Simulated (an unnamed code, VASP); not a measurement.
# GeS: VASP beside the unnamed code, part 2 of 2

Aim: how closely do two programs agree when they are given the same cell, functional and k mesh?

VASP 6.6.1 and the unnamed code.

So far: The starting structure; VASP: band structure, PBE0.

## (3) the unnamed code: band structure, PBE0

Level of this step: the unnamed code beside VASP: Kohn-Sham DFT, plane waves, PBE0 (unnamed code).

The unnamed code runs on its default PAW (the set named soft_2) files.

The same cell, functional, mesh and smearing now go to the unnamed code, which takes its cutoff from its data sets.

input.yaml

```yaml
crystal:
  lattice:
    - [10.481, 0.0, 0.0]
    - [0.0, 3.646, 0.0]
    - [0.0, 0.0, 4.299]
  atoms:
    - { symbol: Ge, position: [0.1221, 0.25, 0.1277] }
    - { symbol: Ge, position: [0.3779, 0.75, 0.6277] }
    - { symbol: Ge, position: [0.6221, 0.25, 0.3723] }
    - { symbol: Ge, position: [0.8779, 0.75, 0.8723] }
    - { symbol: S, position: [0.8495, 0.25, 0.5023] }
    - { symbol: S, position: [0.6505, 0.75, 0.0023] }
    - { symbol: S, position: [0.3495, 0.25, 0.9977] }
    - { symbol: S, position: [0.1505, 0.75, 0.4977] }
hamiltonian:
  xc: pbe0
  pseudopotentials: { kind: paw }
kpoints:
  mp_grid: { grid: [2, 4, 3] }
  band_path:
    path:
      - [0.0, 0.0, 0.0]
      - [0.0, 0.5, 0.0]
      - [0.0, 0.5, 0.5]
      - [0.0, 0.0, 0.4]
      - [0.1, 0.0, 0.0]
      - [0.5, 0.2, 0.0]
      - [0.5, 0.5, 0.2]
      - [0.5, 0.2, 0.5]
      - [0.5, 0.0, 0.2]
      - [0.4, 0.0, 0.5]
      - [0.1, 0.5, 0.0]
      - [0.5, 0.5, 0.5]
    npoints: 1
scf:
  occupations: { method: gaussian, width: 0.02 }
  n_extra_bands: 10
output:
  forces: true
  stress: true
  eigenvalues: true
```

Command:

```
dft run input.yaml --threads 4 --pin off --max-ram 9216MiB --backend cpu --events-out ev --progress --plain --runs-dir out
```

Numbers of over 12 decimals in the logs are rounded to 6 here.

The log of the run:

```text
Warning: output.stress: scf.convergence.dr2_threshold = 1e-7 eV (the SCF's general default) is looser than the 8e-10 eV advised for a printed stress (1e-10 eV for each atom of the cell: 8). What an SCF threshold leaves in a stress goes as its square root, and in the free energy as the threshold itself, and one threshold admits the most on a small cell: [figures from the program's tests cut] Set scf.convergence.dr2_threshold to 8e-10 eV or tighter. The threshold is an SCF's pass mark: one that does not reach it within its budget of iterations ends unconverged, or closes short of it on a stop that the run arms, and scf.convergence.dr2_threshold's page says what that costs each kind of run
Warning: output.stress: scf.exx.energy_threshold = 1e-6 eV is looser than the 8e-8 eV advised for a stress under a hybrid functional (1e-8 eV for each atom of the cell: 8). Every SCF of the exchange loop can meet its threshold on dr2 while the loop round them stops early: no threshold on dr2 bounds what that leaves in the stress. Set scf.exx.energy_threshold to 8e-8 eV or tighter. The threshold is the loop's pass mark: a loop that does not reach it within its budget of cycles ends unconverged, and scf.exx.energy_threshold's page has the law
scf.n_extra_bands = 10 over 40 filled bands (N_el = 80.0): the run solves 50 bands
Engine: dft, aarch64-unknown-linux-gnu
Pseudopotentials: kind: paw
Pseudopotential: Ge, paw, valence charge 14, recommended cutoff 420 eV (normal), Ge.paw
Pseudopotential: S, paw, valence charge 6, recommended cutoff 420 eV (normal), S.paw
Functional definition: PBE0
  parameter a = 0.25
  parameter kappa = 0.804
  parameter beta = 0.066725
  exchange = (1 - a)*pbe_x(kappa = kappa, mu = beta*pi^2/3) + a*exact_x
  correlation = pbe_c(beta = beta)
Crystal: 8 atoms, lattice volume = 164.281 Å³
Basis set: ecut = 420 eV, 3225 PW (Γ), exchange–correlation on 144×50×60 points (8 copies of the dense FFT grid, shifted against one another)
Bands: 50, of which v1, the nominal top of the filled ones, is band 40 counted from 1 (39 counted from 0)
Symmetry: 8 space group operations
Space group: Pnma (ITA 62), of the structure as read, at distance tolerance 5.5e-5 Å
k-points: 12 of 24
Non-local potential: Ge, projectors of the file, l = 0: 2, l = 1: 2, l = 2: 3, l = 3: 1
Non-local potential: S, projectors of the file, l = 0: 2, l = 1: 2, l = 2: 2
PAW form: soft (Blöchl's): semilocal exchange-correlation on the pseudo side does not see the compensation charge
PAW frozen core: Ge, regenerated for the run's functional, and the local potential with it (the file was generated under x = pbe(κ = 0.804, μ = 0.219515), c = pbe(β = 0.066725))
PAW frozen core: S, regenerated for the run's functional, and the local potential with it (the file was generated under x = pbe(κ = 0.804, μ = 0.219515), c = pbe(β = 0.066725))
PAW one-centre angular grid: Ge, 590 points (default); XC on 64 Gauss nodes
PAW one-centre angular grid: S, 110 points (default); XC on 64 Gauss nodes
Initial density: superposition of atomic densities (neutral atoms: chi_scale 0, normalization atom), corrected by the library's trained network
Initial wavefunctions: pseudopotential atomic-orbital guess
Functional: x = pbe(κ = 0.804, μ = 0.219515), c = pbe(β = 0.066725), warm-up for x = 0.75 pbe(κ = 0.804, μ = 0.219515) + 0.25 exact, c = pbe(β = 0.066725)
SCF iter   1: F=—  HF=-20790.234248 eV  |F-HF|=—  |Δ(HF+E_count)|=         —  Δρ=1.80e-3  dr2=8.45e-3  ethr=1.77e-3  ⟨swp⟩=6.4  Hψ=2483  notcnv=0
preconditioner: auto → none  [insulator: Δε(μ)=1.098 eV  Ē_g=18.567 eV  σ=0.020 eV  W_gap=1.00  n_scr=44 (ndim 8)  ℏωp=25.9 eV  f_vac=0.000  D(μ)=0.00/eV (n_scr^D=0)]
iter 2 solved again at ethr=8.89e-7 eV; its pass at ethr=1.06e-5 eV (dr2=7.11e-4 eV) is discarded
SCF iter   2: F=—  HF=-20790.233525 eV  |F-HF|=—  |Δ(HF+E_count)|=   7.23e-4  Δρ=7.15e-4  dr2=7.15e-4  ethr=8.89e-7  ⟨swp⟩=2.3  Hψ=2892  notcnv=0
SCF iter   3: F=-20790.233902 eV  HF=-20790.233847 eV  |F-HF|=5.55e-5  |Δ(HF+E_count)|=   3.22e-4  Δρ=2.81e-4  dr2=1.14e-4  ethr=8.89e-7  ⟨swp⟩=3.0  Hψ=1255  notcnv=0
SCF 1 stopped early in 3 iterations: F = -20790.233902 eV  dr2 = 1.14e-4
  greatest PAW one-centre occupation: 0.998 electrons in one spin orbital (limit 2), on the Ge atom at site 2 (counted from 0), in its partial waves of l = 2
Initial density: handed on by an earlier stage of this run
Initial wavefunctions: those handed on with the density
Functional: x = 0.75 pbe(κ = 0.804, μ = 0.219515) + 0.25 exact, c = pbe(β = 0.066725)
Frozen-core exchange: fock
SCF iter   1: F=—  HF=-20796.119031 eV  |F-HF|=—  |Δ(HF+E_count)|=         —  Δρ=8.73e-3  dr2=5.66e-2  ethr=1.43e-6  ⟨swp⟩=7.7  Hψ=3107  notcnv=0
preconditioner: auto → none  [insulator: Δε(μ)=2.297 eV  Ē_g=11.452 eV  σ=0.020 eV  W_gap=1.00  n_scr=44 (ndim 8)  ℏωp=18.3 eV  f_vac=0.000  D(μ)=0.00/eV (n_scr^D=0)]
SCF iter   2: F=—  HF=-20796.078684 eV  |F-HF|=—  |Δ(HF+E_count)|=   4.03e-2  Δρ=2.56e-3  dr2=1.19e-2  ethr=1.43e-6  ⟨swp⟩=4.0  Hψ=2051  notcnv=0
SCF iter   3: F=—  HF=-20796.116342 eV  |F-HF|=—  |Δ(HF+E_count)|=   3.77e-2  Δρ=2.03e-3  dr2=4.00e-3  ethr=1.43e-6  ⟨swp⟩=4.0  Hψ=2190  notcnv=0
SCF iter   4: F=—  HF=-20796.115027 eV  |F-HF|=—  |Δ(HF+E_count)|=   1.32e-3  Δρ=5.53e-4  dr2=4.27e-4  ethr=1.43e-6  ⟨swp⟩=3.0  Hψ=1532  notcnv=0
SCF iter   5: F=—  HF=-20796.116091 eV  |F-HF|=—  |Δ(HF+E_count)|=   1.06e-3  Δρ=2.95e-4  dr2=1.46e-4  ethr=2.70e-7  ⟨swp⟩=4.1  Hψ=1383  notcnv=0
SCF iter   6: F=-20796.116054 eV  HF=-20796.116055 eV  |F-HF|=4.64e-7  |Δ(HF+E_count)|=   3.57e-5  Δρ=4.29e-5  dr2=1.42e-5  ethr=1.50e-7  ⟨swp⟩=3.0  Hψ=1282  notcnv=0
SCF 2 stopped early in 6 iterations: F = -20796.116054 eV  dr2 = 1.42e-5
  Residual-converged pass: ⟨swp⟩=4.0  Hψ=1923  notcnv=0  max |occ|·‖R‖ = 6.6e-6 eV (tolerance 6.7e-6 eV)  dr2=1.43e-5  dr2_onsite=2.70e-7  max |Δocc| = 0.0e0
hybrid outer 1: dexx = +4.613e-2 eV, tail = 1.64e-4 eV
Frozen-core exchange: fock
SCF iter   1: F=—  HF=-20796.115950 eV  |F-HF|=—  |Δ(HF+E_count)|=         —  Δρ=6.18e-5  dr2=6.36e-6  ethr=1.03e-6  ⟨swp⟩=4.7  Hψ=1363  notcnv=0
preconditioner: auto → none  [insulator: Δε(μ)=2.330 eV  Ē_g=11.462 eV  σ=0.020 eV  W_gap=1.00  n_scr=44 (ndim 8)  ℏωp=18.3 eV  f_vac=0.000  D(μ)=0.00/eV (n_scr^D=0)]
SCF iter   2: F=—  HF=-20796.115956 eV  |F-HF|=—  |Δ(HF+E_count)|=   6.78e-6  Δρ=3.01e-5  dr2=1.23e-6  ethr=6.23e-9  ⟨swp⟩=4.0  Hψ=1908  notcnv=0
SCF iter   3: F=—  HF=-20796.115957 eV  |F-HF|=—  |Δ(HF+E_count)|=   2.73e-7  Δρ=1.28e-5  dr2=2.02e-7  ethr=1.37e-9  ⟨swp⟩=3.3  Hψ=1262  notcnv=0  defer=1
SCF iter   4: F=—  HF=-20796.115957 eV  |F-HF|=—  |Δ(HF+E_count)|=   3.08e-8  Δρ=5.85e-6  dr2=2.83e-8  ethr=1.92e-10  ⟨swp⟩=3.1  Hψ=1398  notcnv=0
SCF iter   5: F=—  HF=-20796.115957 eV  |F-HF|=—  |Δ(HF+E_count)|=   8.00e-8  Δρ=1.82e-6  dr2=9.72e-9  ethr=2.81e-11  ⟨swp⟩=4.2  Hψ=1727  notcnv=0
SCF iter   6: F=-20796.115957 eV  HF=-20796.115957 eV  |F-HF|=3.78e-10  |Δ(HF+E_count)|=   4.41e-9  Δρ=5.35e-7  dr2=5.90e-10  ethr=1.05e-11  ⟨swp⟩=3.6  Hψ=1288  notcnv=0  defer=5
SCF 3 converged in 6 iterations: F = -20796.115957 eV  dr2 = 5.90e-10
  Residual-converged pass: ⟨swp⟩=3.0  Hψ=1430  notcnv=0  max |occ|·‖R‖ = 7.1e-7 eV (tolerance 8.9e-7 eV)  dr2=6.55e-10  dr2_onsite=2.52e-11  max |Δocc| = 0.0e0
hybrid outer 2: dexx = +8.284e-6 eV, tail = 1.18e-7 eV, Δε = 2.09e-3 eV (about 7.15e-5 eV left of the loop's levels), ΔF = 1.13e-2 eV/Å (tail 1.69e-3)
Frozen-core exchange: fock
SCF iter   1: F=—  HF=-20796.115957 eV  |F-HF|=—  |Δ(HF+E_count)|=         —  Δρ=2.40e-6  dr2=5.78e-9  ethr=7.38e-10  ⟨swp⟩=5.7  Hψ=1389  notcnv=0
SCF iter   2: F=-20796.115957 eV  HF=-20796.115957 eV  |F-HF|=3.13e-10  |Δ(HF+E_count)|=   1.47e-9  Δρ=5.83e-7  dr2=5.78e-10  ethr=6.69e-12  ⟨swp⟩=4.0  Hψ=1739  notcnv=0
SCF 4 converged in 2 iterations: F = -20796.115957 eV  dr2 = 5.78e-10
  Residual-converged pass: ⟨swp⟩=2.6  Hψ=968  notcnv=0  max |occ|·‖R‖ = 1.4e-6 eV (tolerance 1.4e-6 eV)  dr2=5.81e-10  dr2_onsite=5.60e-10  max |Δocc| = 0.0e0
  greatest PAW one-centre occupation: 0.998 electrons in one spin orbital (limit 2), on the Ge atom at site 3 (counted from 0), in its partial waves of l = 2
hybrid outer 3: dexx = +1.644e-9 eV, tail = 2.29e-9 eV, Δε = 7.83e-5 eV (about 2.18e-5 eV left of the loop's levels), ΔF = 5.28e-5 eV/Å (tail 1.80e-4)
NSCF: frozen V_eff on 12 k-points
hybrid SCF converged: 3 outer / 14 inner (+3 warm-up), last move |dexx| = 1.64e-9 eV, tail = 2.29e-9 eV
Stability not checked: this state was not tested for a lower state beside it, because the functional holds exact exchange (a hybrid, or Hartree-Fock), whose exchange loop this test does not read (fock_operator; see scf.lower_state_search)
Free energy (F): -20796.115957 eV
Frozen-core exchange: fock
Harris-Foulkes:  -20796.115957 eV  (|F-HF|=3.13e-10)
Internal energy: -20796.115957 eV  (E = F + TS)
E sigma→0 (E₀):  -20796.115957 eV
Fermi energy:    8.080392 eV
--- Per-component energies (eV) ---
  E_band       = -814.133733
  E_kinetic    = 860.531031
  E_local      = -10260.135990  (includes V_loc(G=0)·N_el)
  E_nonlocal   = 1774.995484
  E_hartree    = 4437.491202
  E_xc         = -530.964999
  E_vxc        = -468.670408  (∫ρ·V_xc dr)
  E_exx        = -294.867618  (= α·E_x^exact, valence–valence)
  E_paw        = -10331.126939  (= ΣΔE_a)
  E_vpaw       = -1006.102333  (= ΣTr[D̂ρ^β])
  E_aug_tail   = 0.001343  (compensation charges beyond the density's cutoff)
  E_ewald      = -6450.076537
  E_core_change = -1.962933  (= ΣΔE_core)
  E_smearing   = -0.000000  (= −TS)
  E_closure    = 0.000000  (closes the sum)
  Σ components = -20796.115957   (vs F -20796.115957, Δ=0.00e0)
--- Forces (eV/Å), atoms counted from 1 ---
  atom   1  Ge     0.11253278    -0.00000000     0.11026646
  atom   2  Ge    -0.11253278    -0.00000000     0.11026646
  atom   3  Ge     0.11253278     0.00000000    -0.11026646
  atom   4  Ge    -0.11253278     0.00000000    -0.11026646
  atom   5  S     -0.05334703    -0.00000000     0.11275515
  atom   6  S      0.05334703    -0.00000000     0.11275515
  atom   7  S     -0.05334703     0.00000000    -0.11275515
  atom   8  S      0.05334703     0.00000000    -0.11275515
  max |Σ_I F_I| component: 1.39e-17 eV/Å
--- Stress (GPa, compression-positive) ---
        0.510049      -0.000000       0.000000
       -0.000000       0.682230      -0.000000
        0.000000      -0.000000       0.246742
  P = ⅓ Tr σ = 0.4797 GPa (4.797 kbar)
--- Band table (eV; the first three rows and the last of 12) ---
  k-point 0: bands = [... 36 lower, 4.9180, 5.8462, 5.9149, 6.8627, 9.2454, 10.7905, 11.0533, 11.4045, ... 6 higher]
  k-point 1: bands = [... 36 lower, 5.0351, 6.3299, 6.5142, 6.9152, 9.7911, 10.1139, 10.2857, 10.8224, ... 6 higher]
  k-point 2: bands = [... 36 lower, 4.7285, 5.8986, 6.2140, 6.5357, 9.6916, 9.7711, 10.6164, 11.2465, ... 6 higher]
  k-point 11: bands = [... 36 lower, 5.1515, 5.1515, 5.1515, 5.1515, 11.2350, 11.2350, 11.2350, 11.2350, ... 6 higher]
```

Wall time 1.8 min (4 threads of Arm Neoverse V1, shared host); peak memory 2.1 GiB; 6.8 min of CPU time.

In the SCF lines HF is the Harris–Foulkes energy and dr2 the Hartree energy of the density residual, in eV; the loop may stop once dr2 is under the threshold and the program's other checks hold. Hψ counts applications of the Hamiltonian.

## (4) Side by side

Known differences besides the PAW data sets themselves: exact exchange at q = 0 is treated differently, which shows on coarse meshes; VASP keeps PBE cores, the unnamed code makes them for the functional; the cutoff is 420 eV in the unnamed code and 410 eV in VASP; VASP takes a coarser grid for exact exchange (PRECFOCK = Fast). Total energies have different zeros and are not compared.

Compared:

```
                     quantity  unnamed  VASP  difference
gap over the path points (eV)   2.339  2.339       0.000
```

Forces (eV/Å; atoms numbered as in POSCAR):

```
atom        unnamed x, y, z           VASP x, y, z
 Ge1    0.113, 0.000, 0.110    0.118, 0.000, 0.088
 Ge2   -0.113, 0.000, 0.110   -0.118, 0.000, 0.088
 Ge3   0.113, 0.000, -0.110   0.118, 0.000, -0.088
 Ge4  -0.113, 0.000, -0.110  -0.118, 0.000, -0.088
  S5   -0.053, 0.000, 0.113   -0.040, 0.000, 0.092
  S6    0.053, 0.000, 0.113    0.040, 0.000, 0.092
  S7  -0.053, 0.000, -0.113  -0.040, 0.000, -0.092
  S8   0.053, 0.000, -0.113   0.040, 0.000, -0.092
```

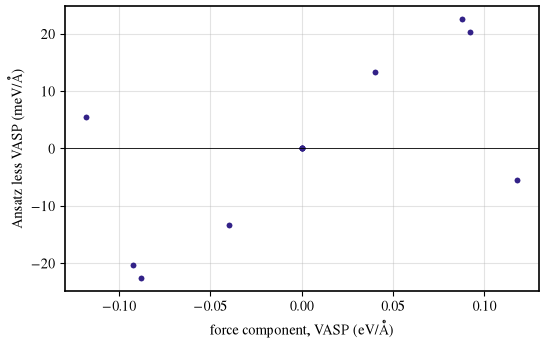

Difference of the force components against their size.

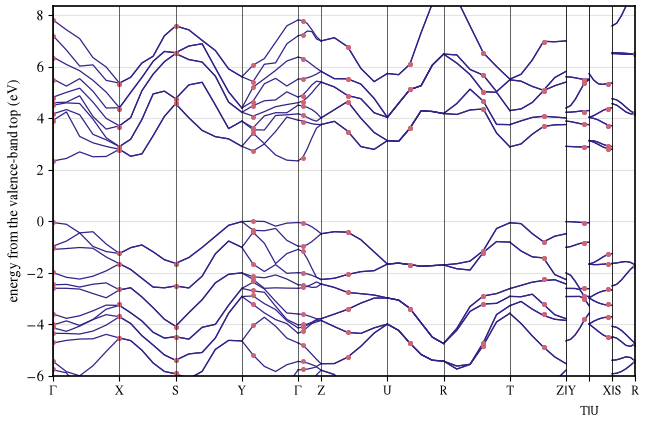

Bands from VASP (lines) and levels from the unnamed code (dots). Dots without a line are higher empty bands that the VASP plot leaves out.

Levels at points of the path, from each program's valence-band top (eV; 4 filled, then empty):

```
k (reciprocal lattice)                                 unnamed                                    VASP
     0.000 0.000 0.000  -1.99 -1.06 -0.99 -0.04 2.34 3.88 4.15  -2.00 -1.09 -0.97 -0.05 2.34 3.92 4.17
     0.000 0.500 0.000  -1.65 -1.65 -1.24 -1.24 2.77 2.77 2.88  -1.65 -1.65 -1.26 -1.26 2.79 2.79 2.90
     0.000 0.500 0.500  -2.53 -2.53 -1.66 -1.66 4.57 4.57 4.76  -2.52 -2.52 -1.64 -1.64 4.56 4.56 4.75
     0.000 0.000 0.400   -1.66 -0.43 -0.34 0.00 2.73 3.41 3.52   -1.67 -0.43 -0.36 0.00 2.73 3.42 3.55
     0.100 0.000 0.000  -2.00 -1.18 -0.96 -0.06 2.47 3.86 4.10  -2.01 -1.18 -0.98 -0.07 2.47 3.89 4.12
     0.500 0.200 0.000  -2.05 -2.05 -0.41 -0.41 3.47 3.47 4.62  -2.07 -2.07 -0.43 -0.43 3.50 3.50 4.65
     0.500 0.500 0.200  -1.71 -1.71 -1.71 -1.71 3.63 3.63 3.63  -1.69 -1.69 -1.69 -1.69 3.60 3.60 3.60
     0.500 0.200 0.500  -1.24 -1.24 -1.17 -1.17 4.37 4.37 4.67  -1.22 -1.22 -1.14 -1.14 4.35 4.35 4.66
     0.500 0.000 0.200  -1.44 -1.44 -0.81 -0.81 3.70 3.70 4.08  -1.43 -1.43 -0.80 -0.80 3.68 3.68 4.07
     0.400 0.000 0.500  -0.86 -0.86 -0.08 -0.08 2.89 2.89 3.77  -0.83 -0.83 -0.06 -0.06 2.88 2.88 3.76
```

The forces differ by 14 meV/Å r.m.s., which is 18.9 % of the r.m.s. force of 0.07 eV/Å (both taken over all components). Among the levels compared (up to four filled and three empty ones at each point), filled levels agree within 35 meV and empty ones within 34 meV.

## (5) What moves the difference

The difference is large enough to ask for its cause, so further runs change the set-up of one program at a time, as the table lists.

```
                                    run  r.m.s. force difference (meV/Å)
                               as above                               14
     cores kept as stored, as VASP does                               15
The unnamed code's larger PAW set (cutoff 580 eV)                               13
```

Wall times of the further runs, in the table's order: the unnamed code 1.8 min and the unnamed code 7.4 min, on 4 threads of Arm Neoverse V1, shared host.

## (6) What came out

```yaml
r_m_s_force_difference_band_structure_pbe0: 14 meV/Å
```

What this shows: The r.m.s. force difference is 14 meV/Å (band structure, PBE0), beyond the 12 meV/Å picked in this series as the mark of a large difference. For band structure, PBE0: no further run halves the r.m.s. force difference; only the unnamed code's side was varied. 1 further run on this material is not shown. Differences of this kind measure data sets and numerical settings, not the functional's error against experiment.

[Lines on the potential files, build, host, timing and source positions are cut from VASP's logs without a mark.]

[Logs are printed without paths, hosts, clocks, repeated set-up lines and the standing remarks that a program may print on its own settings, such as how far it seeks lower states.]

[Hosts, paths, dates, database ids (printed as entryN), source tags and the programs' standing remarks are cut or masked in the printed files.]
